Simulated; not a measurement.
# Ge: single points about a listed cell

Aim: see how energy, forces, stress and gap of Ge answer to random distortions, further strains and shifts, distortions that keep the symmetry, other functionals. Nothing is relaxed unless a step says so.

Program: an electronic-structure code. Level of theory: DFT PBE, scalar-relativistic, plane waves, PAW. These are calculated values, not measurements.

### Step 1. The structure to begin with

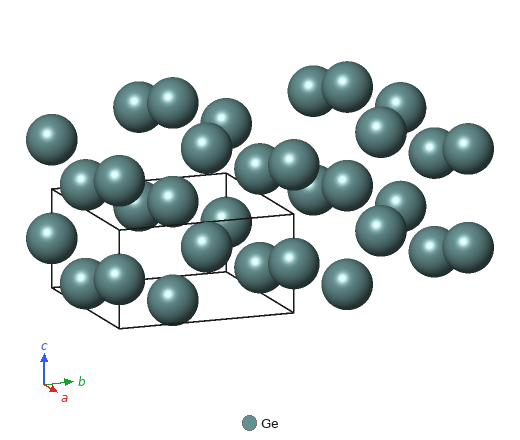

The starting structure, seen slightly off an axis (germanium teal). 1×2×2 cells are drawn. Atoms on the faces are drawn again on the opposite ones. The cell drawn here is the conventional one.

Structure file:

```xyz
2
Lattice="-2.5745 2.5745 1.3974 2.5745 -2.5745 1.3974 2.5745 2.5745 -1.3974" Properties=species:S:1:pos:R:3 pbc="T T T"
Ge    2.5745    0.0000    0.6987
Ge    0.0000    0.0000    1.3974
```

The structure comes from the Materials Project (structure only).

### Step 2. Random moves and strain, cell strained

Against the listed cell: strain xx, yy, zz, yz, xz, xy = +1.1, +0.3, +1.0, -0.3, +0.0, +0.2 %; atoms moved by 0.06 Å root mean square, at most 0.06 Å.

input.yaml reads:

```yaml
crystal:
  lattice:
    - [-2.598010175, 2.5730565332, 1.4059009032]
    - [2.5966407106, -2.5803510272, 1.4168167396]
    - [2.609028991, 2.5913698432, -1.4193397395]
  atoms:
    - { symbol: Ge, position: [0.273131997, 0.7714248626, 0.5091843443] }
    - { symbol: Ge, position: [0.476868003, 0.4785751374, -0.0091843443] }
basis:
  ecutwfc: 420
kpoints:
  mp_grid: { grid: [14, 14, 10] }
hamiltonian:
  xc: pbe
scf:
  occupations: { method: gaussian, width: 0.1 }
output:
  forces: true
  stress: true
  eigenvalues: true
```

Started as:

```console
dft run input.yaml --threads 1 --pin off --max-ram 1331MiB --backend cpu --events-out ev --progress --plain --runs-dir out
```

Log (excerpt; [...] marks lines left out):

```text
Warning: RAYON_NUM_THREADS=1 ignored (pool sized by the plan → 1); use --threads N
[...]
Pseudopotentials: kind: paw
Pseudopotential: Ge, paw, valence charge 14, recommended cutoff 420 eV (normal), Ge.paw
Functional definition: PBE
[...]
Crystal: 2 atoms, lattice volume = 37.943 Å³
Basis set: ecut = 420 eV, 753 PW (Γ), exchange–correlation on 54×54×54 points (8 copies of the dense FFT grid, shifted against one another)
Bands: 18, of which v1, the nominal top of the filled ones, is band 14 counted from 1 (13 counted from 0)
Symmetry: 2 space group operations
Space group: P-1 (ITA 2), of the structure as read, at distance tolerance 3.4e-5 Å
k-points: 984 of 1960
[...]
SCF iter   1: F=—  HF=-8589.494280 eV  |F-HF|=—  |Δ(HF+E_count)|=         —  Δρ=1.28e-3  dr2=3.78e-4  ethr=1.77e-3  ⟨swp⟩=5.1  Hψ=72384  notcnv=0
[...]
SCF iter   6: F=-8589.493986 eV  HF=-8589.493986 eV  |F-HF|=1.39e-9  |Δ(HF+E_count)|=   2.23e-7  Δρ=4.97e-6  dr2=8.05e-9  ethr=3.57e-10  ⟨swp⟩=5.2  Hψ=69345  notcnv=0
[...]
SCF converged after 6 iterations
Free energy (F): -8589.493986 eV
[...]
E sigma→0 (E₀):  -8589.491889 eV
Entropy (-TS):   -0.004195 eV (-2.098 meV/atom)
Fermi energy:    10.791758 eV
[...]
--- Forces (eV/Å), atoms counted from 1 ---
  atom   1  Ge    -0.16583241    -0.15770975    -0.03088416
  atom   2  Ge     0.16583241     0.15770975     0.03088416
[...]
--- Stress (GPa, compression-positive) ---
        1.503098      -0.147643       0.458347
       -0.147643       0.505726      -0.174484
        0.458347      -0.174483       1.978335
  P = ⅓ Tr σ = 1.3291 GPa (13.291 kbar)
--- Band table (eV; the first three rows and the last of 984) ---
  k-point 0: bands = ["-13.9023", "-13.8573", "-13.8294", "-13.8287", "-13.7467", "-13.7341", "-13.7175", "-13.7168", "-13.6654", "-13.6000", "-2.2839", "6.7209", "8.5425", "8.5968", "14.1404", "18.2733", "18.3530", "18.7207"]
[...]
```

It took 67 s on 1 thread of an x86-64 CPU, shared host; peak memory 0.79 GiB.

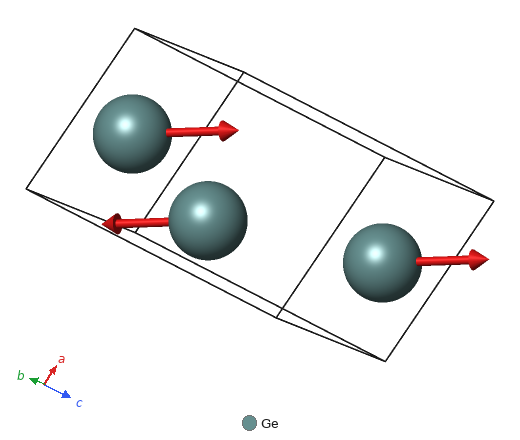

The distorted cell with the forces as red arrows; the longest stands for 0.23 eV/Å.

### Step 3. A random distortion, cell strained

Against the listed cell: strain xx, yy, zz, yz, xz, xy = -5.1, -0.5, -0.7, -1.5, +0.8, +0.0 %; atoms moved by 0.10 Å root mean square, at most 0.10 Å.

input.yaml reads:

```yaml
crystal:
  lattice:
    - [-2.4318164998, 2.5409200812, 1.3292833089]
    - [2.4538956195, -2.5816965821, 1.4450838564]
    - [2.4308896835, 2.5807697658, -1.4044069189]
  atoms:
    - { symbol: Ge, position: [0.2312353493, 0.742478354, 0.4749445494] }
    - { symbol: Ge, position: [0.5187646507, 0.507521646, 0.0250554506] }
basis:
  ecutwfc: 420
kpoints:
  mp_grid: { grid: [16, 16, 10] }
hamiltonian:
  xc: pbe
scf:
  occupations: { method: gaussian, width: 0.1 }
output:
  forces: true
  stress: true
  eigenvalues: true
```

Started as:

```console
dft run input.yaml --threads 1 --pin off --max-ram 1331MiB --backend cpu --events-out ev --progress --plain --runs-dir out
```

Log (excerpt; [...] marks lines left out):

```text
Warning: RAYON_NUM_THREADS=1 ignored (pool sized by the plan → 1); use --threads N
[...]
Pseudopotentials: kind: paw
Pseudopotential: Ge, paw, valence charge 14, recommended cutoff 420 eV (normal), Ge.paw
Functional definition: PBE
[...]
Crystal: 2 atoms, lattice volume = 34.695 Å³
Basis set: ecut = 420 eV, 679 PW (Γ), exchange–correlation on 54×54×54 points (8 copies of the dense FFT grid, shifted against one another)
Bands: 18, of which v1, the nominal top of the filled ones, is band 14 counted from 1 (13 counted from 0)
Symmetry: 2 space group operations
Space group: P-1 (ITA 2), of the structure as read, at distance tolerance 3.3e-5 Å
k-points: 1284 of 2560
[...]
SCF iter   1: F=—  HF=-8589.279483 eV  |F-HF|=—  |Δ(HF+E_count)|=         —  Δρ=1.32e-3  dr2=3.76e-4  ethr=1.77e-3  ⟨swp⟩=5.2  Hψ=95884  notcnv=0
[...]
SCF iter   6: F=-8589.279150 eV  HF=-8589.279150 eV  |F-HF|=1.27e-9  |Δ(HF+E_count)|=   1.14e-7  Δρ=5.58e-6  dr2=8.67e-9  ethr=3.57e-10  ⟨swp⟩=2.4  Hψ=89815  notcnv=0
[...]
SCF converged after 6 iterations
Free energy (F): -8589.279150 eV
[...]
E sigma→0 (E₀):  -8589.277343 eV
Entropy (-TS):   -0.003616 eV (-1.808 meV/atom)
Fermi energy:    12.224649 eV
[...]
--- Forces (eV/Å), atoms counted from 1 ---
  atom   1  Ge     0.56292020     0.81114753    -0.03302568
  atom   2  Ge    -0.56292020    -0.81114753     0.03302568
[...]
--- Stress (GPa, compression-positive) ---
       14.460901      -0.350496      -1.802464
       -0.350497      10.939701       2.575926
       -1.802465       2.575925       8.762591
  P = ⅓ Tr σ = 11.3877 GPa (113.877 kbar)
--- Band table (eV; the first three rows and the last of 1284) ---
  k-point 0: bands = ["-12.6375", "-12.5624", "-12.5376", "-12.5119", "-12.3998", "-12.3968", "-12.3849", "-12.3781", "-12.2975", "-12.2073", "-1.7311", "8.7274", "9.5199", "10.1070", "15.2508", "19.6277", "20.5412", "20.5731"]
[...]
```

It took 81 s on 1 thread of an x86-64 CPU, shared host; peak memory 0.89 GiB.

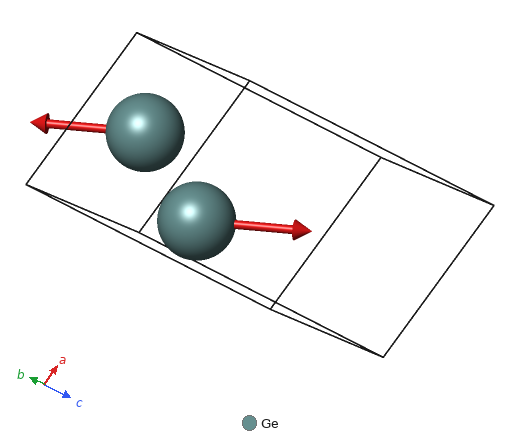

The distorted cell with the forces as red arrows; the longest stands for 0.99 eV/Å.

### Step 4. A distortion that keeps the symmetry

Against the listed cell: strain xx, yy, zz, yz, xz, xy = +2.8, +2.8, +4.3, +0.0, +0.0, +0.0 %.

input.yaml reads:

```yaml
crystal:
  lattice:
    - [-2.6478369311, 2.6478369311, 1.4581861191]
    - [2.6478369311, -2.6478369311, 1.4581861191]
    - [2.6478369311, 2.6478369311, -1.4581861191]
  atoms:
    - { symbol: Ge, position: [0.25, 0.75, 0.5] }
    - { symbol: Ge, position: [0.5, 0.5, 0.0] }
basis:
  ecutwfc: 420
kpoints:
  mp_grid: { grid: [16, 16, 16] }
hamiltonian:
  xc: pbe
scf:
  occupations: { method: gaussian, width: 0.1 }
output:
  forces: true
  stress: true
  eigenvalues: true
  populations: true
```

Started as:

```console
dft run input.yaml --threads 1 --pin off --max-ram 1331MiB --backend cpu --events-out ev --progress --plain --runs-dir out
```

Log (excerpt; [...] marks lines left out):

```text
Warning: RAYON_NUM_THREADS=1 ignored (pool sized by the plan → 1); use --threads N
[...]
Pseudopotentials: kind: paw
Pseudopotential: Ge, paw, valence charge 14, recommended cutoff 420 eV (normal), Ge.paw
Functional definition: PBE
[...]
Crystal: 2 atoms, lattice volume = 40.894 Å³
Basis set: ecut = 420 eV, 789 PW (Γ), exchange–correlation on 54×54×54 points (8 copies of the dense FFT grid, shifted against one another)
Bands: 18, of which v1, the nominal top of the filled ones, is band 14 counted from 1 (13 counted from 0)
Symmetry: 16 space group operations
Space group: I41/amd (ITA 141), of the structure as read, at distance tolerance 3.4e-5 Å
k-points: 349 of 4096
[...]
SCF iter   1: F=—  HF=-8589.486383 eV  |F-HF|=—  |Δ(HF+E_count)|=         —  Δρ=1.25e-3  dr2=3.83e-4  ethr=1.77e-3  ⟨swp⟩=5.1  Hψ=25828  notcnv=0
[...]
SCF iter   6: F=-8589.486142 eV  HF=-8589.486142 eV  |F-HF|=1.20e-9  |Δ(HF+E_count)|=   2.29e-9  Δρ=4.71e-6  dr2=5.13e-9  ethr=3.57e-10  ⟨swp⟩=4.4  Hψ=22445  notcnv=0
[...]
SCF converged after 6 iterations
Free energy (F): -8589.486142 eV
[...]
E sigma→0 (E₀):  -8589.484073 eV
Entropy (-TS):   -0.004137 eV (-2.068 meV/atom)
Fermi energy:    9.762536 eV
[...]
--- Forces (eV/Å), atoms counted from 1 ---
  atom   1  Ge    -0.00000000     0.00000000     0.00000000
  atom   2  Ge    -0.00000000     0.00000000     0.00000000
[...]
--- Stress (GPa, compression-positive) ---
       -3.374623       0.000000       0.000000
        0.000000      -3.374623      -0.000000
        0.000000       0.000000      -3.513594
  P = ⅓ Tr σ = -3.4209 GPa (-34.209 kbar)
--- Band table (eV; the first three rows and the last of 349) ---
  k-point 0: bands = ["-14.9310", "-14.8968", "-14.8705", "-14.8699", "-14.8001", "-14.8001", "-14.7945", "-14.7945", "-14.7396", "-14.6859", "-2.7606", "5.5041", "7.7270", "7.7270", "13.2781", "16.8046", "16.8046", "16.8956"]
[...]
--- Löwdin populations: 2 sites ---
  site symbol       q [e]
     0     Ge     13.9763
     1     Ge     13.9763
  spilling = 0.001690 (of n_electrons = 28.000000)
```

It took 35 s on 1 thread of an x86-64 CPU, shared host; peak memory 0.48 GiB.

Site by site:

```tsv
atom	Löwdin electrons
Ge1	13.98
Ge2	13.98
```

### Step 5. A random distortion, cell strained

Against the listed cell: strain xx, yy, zz, yz, xz, xy = -3.2, +1.7, -2.5, -1.7, -1.2, +2.3 %; atoms moved by 0.25 Å root mean square, at most 0.25 Å.

input.yaml reads:

```yaml
crystal:
  lattice:
    - [-2.4510100382, 2.535056511, 1.3497505345]
    - [2.4175559796, -2.5822052136, 1.3749805337]
    - [2.5683037898, 2.6994989652, -1.4366138176]
  atoms:
    - { symbol: Ge, position: [0.3334798772, 0.7820094832, 0.5323714635] }
    - { symbol: Ge, position: [0.4165201228, 0.4679905168, -0.0323714635] }
basis:
  ecutwfc: 420
kpoints:
  mp_grid: { grid: [16, 16, 10] }
hamiltonian:
  xc: pbe
scf:
  occupations: { method: gaussian, width: 0.1 }
output:
  forces: true
  stress: true
  eigenvalues: true
```

Started as:

```console
dft run input.yaml --threads 1 --pin off --max-ram 1331MiB --backend cpu --events-out ev --progress --plain --runs-dir out
```

Log (excerpt; [...] marks lines left out):

```text
Warning: RAYON_NUM_THREADS=1 ignored (pool sized by the plan → 1); use --threads N
[...]
Pseudopotentials: kind: paw
Pseudopotential: Ge, paw, valence charge 14, recommended cutoff 420 eV (normal), Ge.paw
Functional definition: PBE
[...]
Crystal: 2 atoms, lattice volume = 35.522 Å³
Basis set: ecut = 420 eV, 699 PW (Γ), exchange–correlation on 54×54×54 points (8 copies of the dense FFT grid, shifted against one another)
Bands: 18, of which v1, the nominal top of the filled ones, is band 14 counted from 1 (13 counted from 0)
Symmetry: 2 space group operations
Space group: P-1 (ITA 2), of the structure as read, at distance tolerance 3.3e-5 Å
k-points: 1284 of 2560
[...]
SCF iter   1: F=—  HF=-8589.124089 eV  |F-HF|=—  |Δ(HF+E_count)|=         —  Δρ=1.90e-3  dr2=1.19e-3  ethr=1.77e-3  ⟨swp⟩=5.2  Hψ=98900  notcnv=0
[...]
SCF iter   6: F=-8589.123495 eV  HF=-8589.123495 eV  |F-HF|=5.89e-9  |Δ(HF+E_count)|=   1.97e-7  Δρ=9.20e-6  dr2=2.85e-8  ethr=3.57e-10  ⟨swp⟩=5.2  Hψ=90491  notcnv=0
[...]
SCF converged after 6 iterations
Free energy (F): -8589.123495 eV
[...]
E sigma→0 (E₀):  -8589.121519 eV
Entropy (-TS):   -0.003952 eV (-1.976 meV/atom)
Fermi energy:    11.930522 eV
[...]
--- Forces (eV/Å), atoms counted from 1 ---
  atom   1  Ge     0.65519640    -1.42530317     0.36309787
  atom   2  Ge    -0.65519640     1.42530317    -0.36309787
[...]
--- Stress (GPa, compression-positive) ---
        9.788810      -0.628358       0.375849
       -0.628359      16.884977      -2.729296
        0.375850      -2.729298      12.576352
  P = ⅓ Tr σ = 13.0834 GPa (130.834 kbar)
--- Band table (eV; the first three rows and the last of 1284) ---
  k-point 0: bands = ["-13.0084", "-12.9593", "-12.9488", "-12.9023", "-12.8045", "-12.7967", "-12.7372", "-12.7228", "-12.7066", "-12.6095", "-2.1076", "7.8418", "8.7687", "9.9891", "14.0686", "19.2383", "20.0773", "20.9514"]
[...]
```

It took 83 s on 1 thread of an x86-64 CPU, shared host; peak memory 0.9 GiB.

### Step 6. A change within the space group

What differs from the listed cell: strain xx, yy, zz, yz, xz, xy = +4.4, +4.4, -4.6, +0.0, +0.0, +0.0 %.

input.yaml reads:

```yaml
crystal:
  lattice:
    - [-2.6886425931, 2.6886425931, 1.3336067819]
    - [2.6886425931, -2.6886425931, 1.3336067819]
    - [2.6886425931, 2.6886425931, -1.3336067819]
  atoms:
    - { symbol: Ge, position: [0.25, 0.75, 0.5] }
    - { symbol: Ge, position: [0.5, 0.5, 0.0] }
basis:
  ecutwfc: 420
kpoints:
  mp_grid: { grid: [16, 16, 16] }
hamiltonian:
  xc: pbe
scf:
  occupations: { method: gaussian, width: 0.1 }
output:
  forces: true
  stress: true
  eigenvalues: true
  populations: true
```

Started as:

```console
dft run input.yaml --threads 1 --pin off --max-ram 1331MiB --backend cpu --events-out ev --progress --plain --runs-dir out
```

Log (excerpt; [...] marks lines left out):

```text
Warning: RAYON_NUM_THREADS=1 ignored (pool sized by the plan → 1); use --threads N
[...]
Pseudopotentials: kind: paw
Pseudopotential: Ge, paw, valence charge 14, recommended cutoff 420 eV (normal), Ge.paw
Functional definition: PBE
[...]
Crystal: 2 atoms, lattice volume = 38.562 Å³
Basis set: ecut = 420 eV, 749 PW (Γ), exchange–correlation on 54×54×54 points (8 copies of the dense FFT grid, shifted against one another)
Bands: 18, of which v1, the nominal top of the filled ones, is band 14 counted from 1 (13 counted from 0)
Symmetry: 16 space group operations
Space group: I41/amd (ITA 141), of the structure as read, at distance tolerance 3.4e-5 Å
k-points: 349 of 4096
[...]
SCF iter   1: F=—  HF=-8589.441874 eV  |F-HF|=—  |Δ(HF+E_count)|=         —  Δρ=1.08e-3  dr2=2.33e-4  ethr=1.77e-3  ⟨swp⟩=5.1  Hψ=25827  notcnv=0
[...]
SCF iter   6: F=-8589.441600 eV  HF=-8589.441600 eV  |F-HF|=1.01e-9  |Δ(HF+E_count)|=   9.29e-8  Δρ=2.44e-6  dr2=1.09e-9  ethr=3.57e-10  ⟨swp⟩=4.2  Hψ=22759  notcnv=0
[...]
SCF converged after 6 iterations
Free energy (F): -8589.441600 eV
[...]
E sigma→0 (E₀):  -8589.439108 eV
Entropy (-TS):   -0.004984 eV (-2.492 meV/atom)
Fermi energy:    10.542079 eV
[...]
--- Forces (eV/Å), atoms counted from 1 ---
  atom   1  Ge     0.00000000     0.00000000     0.00000000
  atom   2  Ge     0.00000000    -0.00000000     0.00000000
[...]
--- Stress (GPa, compression-positive) ---
       -2.189013       0.000000       0.000000
        0.000000      -2.189013      -0.000000
        0.000000      -0.000000       6.963673
  P = ⅓ Tr σ = 0.8619 GPa (8.619 kbar)
--- Band table (eV; the first three rows and the last of 349) ---
  k-point 0: bands = ["-14.1470", "-14.1217", "-14.1214", "-14.0613", "-13.9532", "-13.9532", "-13.9506", "-13.9506", "-13.9331", "-13.8782", "-2.4229", "5.3139", "7.9598", "7.9598", "13.6136", "16.9874", "16.9874", "19.8736"]
[...]
--- Löwdin populations: 2 sites ---
  site symbol       q [e]
     0     Ge     13.9742
     1     Ge     13.9742
  spilling = 0.001842 (of n_electrons = 28.000000)
```

It took 30 s on 1 thread of an x86-64 CPU, shared host; peak memory 0.47 GiB.

Site by site:

```tsv
atom	Löwdin electrons
Ge1	13.97
Ge2	13.97
```

### Step 7. Functional and cell changed: PBEsol

What differs from the listed cell: strain xx, yy, zz, yz, xz, xy = +0.9, +0.9, +0.9, +0.0, +0.0, +0.0 %.

input.yaml reads:

```yaml
crystal:
  lattice:
    - [-2.5966818204, 2.5966818204, 1.4094583402]
    - [2.5966818204, -2.5966818204, 1.4094583402]
    - [2.5966818204, 2.5966818204, -1.4094583402]
  atoms:
    - { symbol: Ge, position: [0.25, 0.75, 0.5] }
    - { symbol: Ge, position: [0.5, 0.5, 0.0] }
basis:
  ecutwfc: 420
kpoints:
  mp_grid: { grid: [16, 16, 16] }
hamiltonian:
  xc: pbesol
scf:
  occupations: { method: gaussian, width: 0.1 }
output:
  forces: true
  stress: true
  eigenvalues: true
  populations: true
```

Started as:

```console
dft run input.yaml --threads 1 --pin off --max-ram 1331MiB --backend cpu --events-out ev --progress --plain --runs-dir out
```

Log (excerpt; [...] marks lines left out):

```text
Warning: RAYON_NUM_THREADS=1 ignored (pool sized by the plan → 1); use --threads N
[...]
Pseudopotentials: kind: paw
Pseudopotential: Ge, paw, valence charge 14, recommended cutoff 420 eV (normal), Ge.paw
Functional definition: PBEsol
[...]
Crystal: 2 atoms, lattice volume = 38.015 Å³
Basis set: ecut = 420 eV, 749 PW (Γ), exchange–correlation on 54×54×54 points (8 copies of the dense FFT grid, shifted against one another)
Bands: 18, of which v1, the nominal top of the filled ones, is band 14 counted from 1 (13 counted from 0)
Symmetry: 16 space group operations
Space group: I41/amd (ITA 141), of the structure as read, at distance tolerance 3.4e-5 Å
k-points: 349 of 4096
[...]
SCF iter   1: F=—  HF=-8506.657882 eV  |F-HF|=—  |Δ(HF+E_count)|=         —  Δρ=2.20e-3  dr2=1.29e-3  ethr=1.77e-3  ⟨swp⟩=5.1  Hψ=25774  notcnv=0
[...]
SCF iter   6: F=-8506.656727 eV  HF=-8506.656727 eV  |F-HF|=5.26e-10  |Δ(HF+E_count)|=   1.54e-8  Δρ=3.28e-6  dr2=2.63e-9  ethr=2.01e-10  ⟨swp⟩=3.3  Hψ=20584  notcnv=0
[...]
SCF converged after 6 iterations
Free energy (F): -8506.656727 eV
[...]
E sigma→0 (E₀):  -8506.654943 eV
Entropy (-TS):   -0.003567 eV (-1.784 meV/atom)
Fermi energy:    10.665230 eV
[...]
--- Forces (eV/Å), atoms counted from 1 ---
  atom   1  Ge    -0.00000000    -0.00000000     0.00000000
  atom   2  Ge    -0.00000000     0.00000000     0.00000000
[...]
--- Stress (GPa, compression-positive) ---
       -2.802380       0.000000       0.000000
        0.000000      -2.802380      -0.000000
        0.000000       0.000000      -2.231371
  P = ⅓ Tr σ = -2.6120 GPa (-26.120 kbar)
--- Band table (eV; the first three rows and the last of 349) ---
  k-point 0: bands = ["-14.0446", "-14.0046", "-13.9739", "-13.9737", "-13.8764", "-13.8764", "-13.8704", "-13.8704", "-13.8121", "-13.7493", "-2.4407", "6.4985", "8.3879", "8.3879", "13.9402", "18.0693", "18.0693", "18.5980"]
[...]
--- Löwdin populations: 2 sites ---
  site symbol       q [e]
     0     Ge     13.9746
     1     Ge     13.9746
  spilling = 0.001811 (of n_electrons = 28.000000)
```

It took 29 s on 1 thread of an x86-64 CPU, shared host; peak memory 0.47 GiB.

Per atom:

```tsv
atom	Löwdin electrons
Ge1	13.97
Ge2	13.97
```

### Step 8. All points side by side

| step | case | energy (meV/atom) | pressure (GPa) | largest force (eV/Å) | gap on the mesh (eV) |
| --- | --- | --- | --- | --- | --- |
| 2 | random moves and strain, cell strained | +0.0 | 1.3 | 0.23 | 0.00 |
| 3 | a random distortion, cell strained | +107.3* | 11.4 | 0.99 | 0.00 |
| 4 | a distortion that keeps the symmetry | +3.9* | -3.4 | 0.00 | 0.00 |
| 5 | a random distortion, cell strained | +185.2* | 13.1 | 1.61 | 0.00 |
| 6 | a change within the space group | +26.4* | 0.9 | 0.00 | 0.00 |
| 7 | functional and cell changed: PBEsol | n/a | -2.6 | 0.00 | 0.00 |

Energies are counted from step 2, with the smearing taken to zero; a star marks another k mesh, which can shift energies by itself, so starred rows don't rank against the others. Other atoms or functionals have another zero of energy (n/a). A gap of 0.00 means none on the mesh at this level.

In words: Among the distorted cells of the listed formula and level the largest force, 1.61 eV/Å, comes in step 5, shared by 2 atoms. The distorted cells of the listed formula and level show no gap on the mesh.
